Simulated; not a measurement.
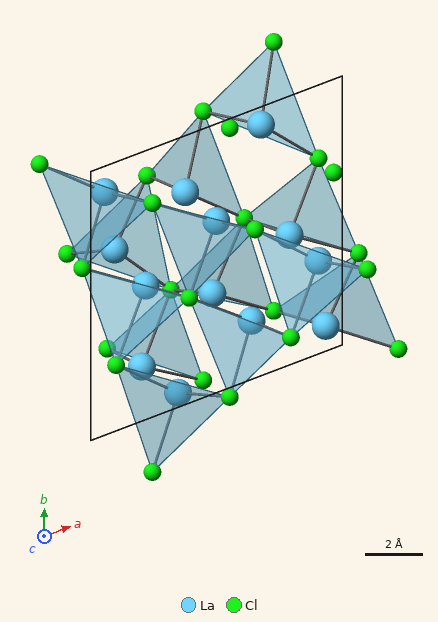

**Figure 1.** The input geometry (polyhedral view of the cell of the calculation, along the c axis; polyhedra are completed across the faces of the cell). An atom can appear more than once, as a periodic image.

# Run report: La13Cl14, single-point calculation (part 1 of 2)

The run: single-point calculation of La13Cl14 (defect cell, 27 atoms in the cell). Method and program: DFT, r2SCAN, plane waves, PAW, Ueff = 1 eV on La f, no spin polarisation.

The structure derives from an entry of the Crystallography Open Database.

The input:
```yaml
crystal:
  lattice:
    - [10.1782484994, -3.5258487066, 0.0]
    - [8.1425987995, 7.0516974132, 0.0]
    - [6.1069490997, 1.1752829022, 9.5195964621]
  atoms:
    - { symbol: La, position: [0.0545386516, 0.9044575696, 0.6943351373] }
    - { symbol: La, position: [0.3466686415, 0.0545386516, 0.6943351373] }
    - { symbol: La, position: [0.9044575696, 0.3466686415, 0.6943351373] }
    - { symbol: La, position: [0.638993788, 0.2179083955, 0.6444255679] }
    - { symbol: La, position: [0.2179083955, 0.4986722485, 0.6444255679] }
    - { symbol: La, position: [0.4986722485, 0.638993788, 0.6444255679] }
    - { symbol: La, position: [0.2027366013, 0.2027366013, 0.3917901962] }
    - { symbol: La, position: [0.4834271933, 0.375126292, 0.3513969604] }
    - { symbol: La, position: [0.7900495542, 0.4834271933, 0.3513969604] }
    - { symbol: La, position: [0.375126292, 0.7900495542, 0.3513969604] }
    - { symbol: La, position: [0.0942251593, 0.6764442118, 0.2952804794] }
    - { symbol: La, position: [0.6764442118, 0.9340501495, 0.2952804794] }
    - { symbol: La, position: [0.9340501495, 0.0942251593, 0.2952804794] }
    - { symbol: Cl, position: [0.6103310855, 0.6103310855, 0.1690067436] }
    - { symbol: Cl, position: [0.9054655256, 0.7274522711, 0.1435977435] }
    - { symbol: Cl, position: [0.2234844598, 0.9054655256, 0.1435977435] }
    - { symbol: Cl, position: [0.7274522711, 0.2234844598, 0.1435977435] }
    - { symbol: Cl, position: [0.4470211178, 0.065185654, 0.1693848562] }
    - { symbol: Cl, position: [0.065185654, 0.3184083721, 0.1693848562] }
    - { symbol: Cl, position: [0.3184083721, 0.4470211178, 0.1693848562] }
    - { symbol: Cl, position: [0.3915874198, 0.3915874198, 0.8252377406] }
    - { symbol: Cl, position: [0.6531631474, 0.5525382357, 0.8288698021] }
    - { symbol: Cl, position: [0.9654288148, 0.6531631474, 0.8288698021] }
    - { symbol: Cl, position: [0.5525382357, 0.9654288148, 0.8288698021] }
    - { symbol: Cl, position: [0.244915196, 0.795786497, 0.8589804601] }
    - { symbol: Cl, position: [0.795786497, 0.1003178468, 0.8589804601] }
    - { symbol: Cl, position: [0.1003178468, 0.244915196, 0.8589804601] }
basis:
  ecutwfc: 500
  xc_grid: 3
kpoints:
  mp_grid: { grid: [3, 3, 3], shift: [0.0, 0.0, 0.0] }
hamiltonian:
  xc: r2scan
  hubbard: { sites: [{ species: La, l: f, u_eff: 1.0 }], double_counting: fll }
scf:
  occupations: { method: gaussian, width: 0.05 }
  convergence: { dr2_threshold: 1.0e-08 }
  lower_state_search: light
output:
  forces: true
  eigenvalues: true
```

Run as:
```bash
dft run input.yaml --threads 8 --pin off --max-ram 14336MiB --backend cpu --events-out ev --progress --plain --runs-dir out
```

What the program printed:
```
La: projections on atomic orbitals take those of the free atom [Kr 4d10] 4f0 5s2 5p6 5d1 6s2, of charge +0.00 (hamiltonian.pseudopotentials.projection_atoms); the dataset's partial waves leave at most 1.9e-5 of an orbital's norm unspanned inside its sphere
Cl: projections on atomic orbitals take those of the free atom [Ne] 3s2 3p5, of charge +0.00 (hamiltonian.pseudopotentials.projection_atoms); the dataset's partial waves leave at most 2.1e-7 of an orbital's norm unspanned inside its sphere
Engine: dft, aarch64-unknown-linux-gnu
Pseudopotentials: kind: paw
Pseudopotential: La, paw, valence charge 11, recommended cutoff 500 eV (meta_gga), La.paw
Pseudopotential: Cl, paw, valence charge 7, recommended cutoff 500 eV (meta_gga), Cl.paw
Functional definition: r2SCAN
  parameter k0 = 0.174
  parameter k1 = 0.065
  parameter a1 = 4.9479
  exchange = r2scan_x(k0 = k0, k1 = k1, a1 = a1)
  correlation = r2scan_c
Crystal: 27 atoms, lattice volume = 956.562 Å³
Basis set: ecut = 500 eV, 24347 PW (Γ), exchange–correlation on 240×240×270 points (27 copies of the dense FFT grid, shifted against one another)
Bands: 148, of which v1, the nominal top of the filled ones, is band 121 counted from 1 (120 counted from 0)
Symmetry: 3 space group operations
Space group: R3 (ITA 146), of the structure as read, at distance tolerance 9.9e-5 Å
k-points: 6 of 27 (time reversal used)
Non-local potential: La, projectors of the file, l = 0: 3, l = 1: 2, l = 2: 2, l = 3: 3
Non-local potential: Cl, projectors of the file, l = 0: 2, l = 1: 2, l = 2: 2
PAW form: soft (Blöchl's): semilocal exchange-correlation on the pseudo side does not see the compensation charge
PAW frozen core: La, regenerated for the run's functional (the file was generated under x = pbe(κ = 0.804, μ = 0.2195149727645171), c = pbe(β = 0.06672455060314922))
PAW frozen core: Cl, regenerated for the run's functional (the file was generated under x = pbe(κ = 0.804, μ = 0.2195149727645171), c = pbe(β = 0.06672455060314922))
PAW one-centre angular grid: La, 974 points (default); XC on 160 Gauss nodes
PAW one-centre angular grid: Cl, 302 points (default); XC on 160 Gauss nodes
Initial density: superposition of atomic densities (chi_scale 0.1, normalization cell, long waves of neutral atoms under a Hubbard term (reshape's long-wave potential 1.48 eV rms, cloud 3.09 Å wide))
Initial wavefunctions: pseudopotential atomic-orbital guess
Functional: x = r2scan, c = r2scan; τ floored in thin density (d = 2e-4 eV/Å³)
SCF iter   1: F=—  HF=-96725.872242 eV  |F-HF|=—  |Δ(HF+E_count)|=         —  Δρ=1.13e-1  dr2=8.42e2  dr2_τ=7.57e0  ethr=3.10e-3  ⟨swp⟩=9.8  Hψ=4719  notcnv=0
preconditioner: auto → LDOS  [metal: Δε(μ)=0.010 eV  Ē_g=4.294 eV  σ=0.050 eV  W_gap=0.11  n_scr=168 (ndim 8)  ℏωp=14.1 eV  f_vac=0.036  D(μ)=24.96/eV (n_scr^D=168)  β→1.0]
SCF iter   2: F=—  HF=-96661.419669 eV  |F-HF|=—  |Δ(HF+E_count)|=    6.45e1  Δρ=4.72e-2  dr2=3.74e1  dr2_τ=6.32e0  ethr=3.10e-3  ⟨swp⟩=10.2  Hψ=3734  notcnv=0  defer=115
SCF iter   3: F=—  HF=-96655.857186 eV  |F-HF|=—  |Δ(HF+E_count)|=    5.56e0  Δρ=1.88e-2  dr2=1.13e1  dr2_τ=2.21e-1  ethr=3.10e-3  ⟨swp⟩=5.5  Hψ=1864  notcnv=0  defer=112
SCF iter   4: F=—  HF=-96655.183851 eV  |F-HF|=—  |Δ(HF+E_count)|=   6.73e-1  Δρ=1.25e-2  dr2=5.12e0  dr2_τ=3.42e-2  ethr=3.10e-3  ⟨swp⟩=3.3  Hψ=1236  notcnv=0  defer=112
SCF iter   5: F=—  HF=-96654.754784 eV  |F-HF|=—  |Δ(HF+E_count)|=   4.29e-1  Δρ=8.01e-3  dr2=1.87e0  dr2_τ=1.02e-2  ethr=2.12e-3  ⟨swp⟩=4.2  Hψ=911  notcnv=0  defer=112
SCF iter   6: F=—  HF=-96654.604555 eV  |F-HF|=—  |Δ(HF+E_count)|=   1.50e-1  Δρ=4.36e-3  dr2=4.07e-1  dr2_τ=5.26e-3  ethr=7.76e-4  ⟨swp⟩=6.2  Hψ=1917  notcnv=0  defer=112
SCF iter   7: F=—  HF=-96654.631480 eV  |F-HF|=—  |Δ(HF+E_count)|=   2.69e-2  Δρ=2.39e-3  dr2=9.27e-2  dr2_τ=1.57e-3  ethr=1.69e-4  ⟨swp⟩=4.3  Hψ=972  notcnv=0  defer=113
SCF iter   8: F=—  HF=-96654.648335 eV  |F-HF|=—  |Δ(HF+E_count)|=   1.69e-2  Δρ=1.58e-3  dr2=4.46e-2  dr2_τ=5.26e-4  ethr=3.85e-5  ⟨swp⟩=2.0  Hψ=1170  notcnv=0  defer=112
SCF iter   9: F=—  HF=-96654.657260 eV  |F-HF|=—  |Δ(HF+E_count)|=   8.93e-3  Δρ=9.47e-4  dr2=1.66e-2  dr2_τ=1.27e-4  ethr=1.85e-5  ⟨swp⟩=2.0  Hψ=939  notcnv=0  defer=112
SCF iter  10: F=—  HF=-96654.660451 eV  |F-HF|=—  |Δ(HF+E_count)|=   3.19e-3  Δρ=5.61e-4  dr2=4.60e-3  dr2_τ=5.97e-5  ethr=6.88e-6  ⟨swp⟩=2.0  Hψ=1038  notcnv=0  defer=112
SCF iter  11: F=—  HF=-96654.662142 eV  |F-HF|=—  |Δ(HF+E_count)|=   1.69e-3  Δρ=3.22e-4  dr2=1.50e-3  dr2_τ=1.67e-5  ethr=1.91e-6  ⟨swp⟩=2.0  Hψ=1344  notcnv=0  defer=112
SCF iter  12: F=—  HF=-96654.662789 eV  |F-HF|=—  |Δ(HF+E_count)|=   6.47e-4  Δρ=1.94e-4  dr2=5.79e-4  dr2_τ=3.50e-6  ethr=6.23e-7  ⟨swp⟩=2.0  Hψ=976  notcnv=0  defer=112
SCF iter  13: F=—  HF=-96654.663066 eV  |F-HF|=—  |Δ(HF+E_count)|=   2.77e-4  Δρ=1.08e-4  dr2=1.60e-4  dr2_τ=1.81e-6  ethr=2.40e-7  ⟨swp⟩=2.0  Hψ=860  notcnv=0  defer=112
SCF iter  14: F=—  HF=-96654.663145 eV  |F-HF|=—  |Δ(HF+E_count)|=   7.94e-5  Δρ=6.68e-5  dr2=5.81e-5  dr2_τ=6.58e-7  ethr=6.63e-8  ⟨swp⟩=2.8  Hψ=1458  notcnv=0  defer=112
SCF iter  15: F=—  HF=-96654.663169 eV  |F-HF|=—  |Δ(HF+E_count)|=   2.34e-5  Δρ=4.38e-5  dr2=2.61e-5  dr2_τ=3.09e-7  ethr=2.41e-8  ⟨swp⟩=2.2  Hψ=974  notcnv=0  defer=112
SCF iter  16: F=—  HF=-96654.663175 eV  |F-HF|=—  |Δ(HF+E_count)|=   6.19e-6  Δρ=2.53e-5  dr2=9.22e-6  dr2_τ=9.99e-8  ethr=1.08e-8  ⟨swp⟩=2.8  Hψ=1417  notcnv=0  defer=112
SCF iter  17: F=—  HF=-96654.663818 eV  |F-HF|=—  |Δ(HF+E_count)|=   6.43e-4  Δρ=1.51e-5  dr2=3.29e-6  dr2_τ=3.79e-8  ethr=3.82e-9  ⟨swp⟩=3.0  Hψ=1620  notcnv=0  defer=112
SCF iter  18: F=—  HF=-96654.663819 eV  |F-HF|=—  |Δ(HF+E_count)|=   8.52e-7  Δρ=1.07e-5  dr2=1.69e-6  dr2_τ=1.50e-8  ethr=1.37e-9  ⟨swp⟩=2.0  Hψ=945  notcnv=0  defer=112
SCF iter  19: F=—  HF=-96654.663819 eV  |F-HF|=—  |Δ(HF+E_count)|=   4.37e-7  Δρ=6.82e-6  dr2=6.90e-7  dr2_τ=5.39e-9  ethr=7.01e-10  ⟨swp⟩=2.0  Hψ=881  notcnv=0  defer=112
SCF iter  20: F=—  HF=-96654.663819 eV  |F-HF|=—  |Δ(HF+E_count)|=   1.30e-7  Δρ=4.37e-6  dr2=3.23e-7  dr2_τ=2.53e-9  ethr=2.86e-10  ⟨swp⟩=2.2  Hψ=1071  notcnv=0  defer=112
SCF iter  21: F=—  HF=-96654.663819 eV  |F-HF|=—  |Δ(HF+E_count)|=   5.80e-8  Δρ=3.18e-6  dr2=1.78e-7  dr2_τ=1.55e-9  ethr=1.34e-10  ⟨swp⟩=2.0  Hψ=924  notcnv=0  defer=112
SCF iter  22: F=—  HF=-96654.663819 eV  |F-HF|=—  |Δ(HF+E_count)|=   3.04e-8  Δρ=2.15e-6  dr2=8.13e-8  dr2_τ=7.42e-10  ethr=7.39e-11  ⟨swp⟩=2.0  Hψ=925  notcnv=0  defer=112
SCF iter  23: F=—  HF=-96654.663819 eV  |F-HF|=—  |Δ(HF+E_count)|=   1.32e-8  Δρ=1.51e-6  dr2=3.93e-8  dr2_τ=1.61e-10  ethr=3.37e-11  ⟨swp⟩=2.0  Hψ=873  notcnv=0  defer=112
SCF iter  24: F=—  HF=-96654.663819 eV  |F-HF|=—  |Δ(HF+E_count)|=   4.74e-9  Δρ=9.65e-7  dr2=1.20e-8  dr2_τ=1.93e-10  ethr=1.63e-11  ⟨swp⟩=2.0  Hψ=858  notcnv=0  defer=112
SCF iter  25: F=-96654.663819 eV  HF=-96654.663819 eV  |F-HF|=1.73e-9  |Δ(HF+E_count)|=   3.64e-9  Δρ=5.37e-7  dr2=2.86e-9  dr2_τ=6.96e-11  ethr=4.15e-12  ⟨swp⟩=35.8  Hψ=8577  notcnv=0
SCF 1 converged in 25 iterations: F = -96654.663819 eV  dr2 = 2.86e-9
  greatest PAW one-centre occupation: 0.967 electrons in one spin orbital (limit 2), on the La atom at site 2 (counted from 0), in its partial waves of l = 0
```

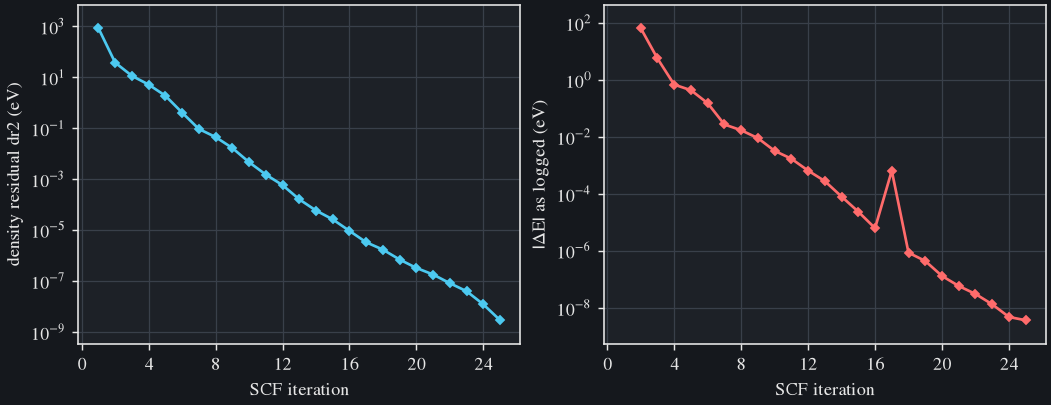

**Figure 2.** Convergence of the self-consistent field: density residual dr2 and size of the energy change against the SCF iteration. The residual falls at every step.

```
SCF converged after 25 iterations
Free energy (F): -96654.663819 eV
Harris-Foulkes:  -96654.663819 eV  (|F-HF|=1.73e-9)
Internal energy: -96654.613409 eV  (E = F + TS)
E sigma→0 (E₀):  -96654.638614 eV
Entropy (-TS):   -0.050410 eV (-1.867 meV/atom)
Fermi energy:    7.155673 eV
--- Per-component energies (eV) ---
  E_band       = -1529.173812
  E_kinetic    = 4728.764202
  E_local      = -10071.682247  (includes V_loc(G=0)·N_el)
  E_nonlocal   = 1610.595136
  E_hartree    = 3349.681549
  E_xc         = -3165.744123
  E_vxc        = -3955.155500  (∫ρ·V_xc dr)
  E_hubbard    = 0.778617  (on-site DFT+U / exact-exchange correction)
  E_vhub       = 0.766839  (the Hubbard potential's part of the band-sum identity)
  E_paw        = -80015.525712  (= ΣΔE_a)
  E_vpaw       = -746.330166  (= ΣTr[D̂ρ^β])
  E_aug_tail   = 0.000517  (compensation charges beyond the density's cutoff)
  E_vtau       = 204.504628  (kinetic-family band-sum trace: ∫τ·v_τ [+ j·A + Jᵃ·Aᵃ] dr)
  E_ewald      = -13090.462313
  E_core_change = -1.019034  (= ΣΔE_core)
  E_smearing   = -0.050410  (= −TS)
  E_closure    = -0.000000  (closes the sum)
  Σ components = -96654.663819   (vs F -96654.663819, Δ=0.00e0)
```

Timing: the run behind this (27 atoms in its input) took 72 s of wall time on 8 threads of Arm Neoverse V2, with a peak memory of 6.8 GiB. The host was shared, so the time is rough. The program was a development build.
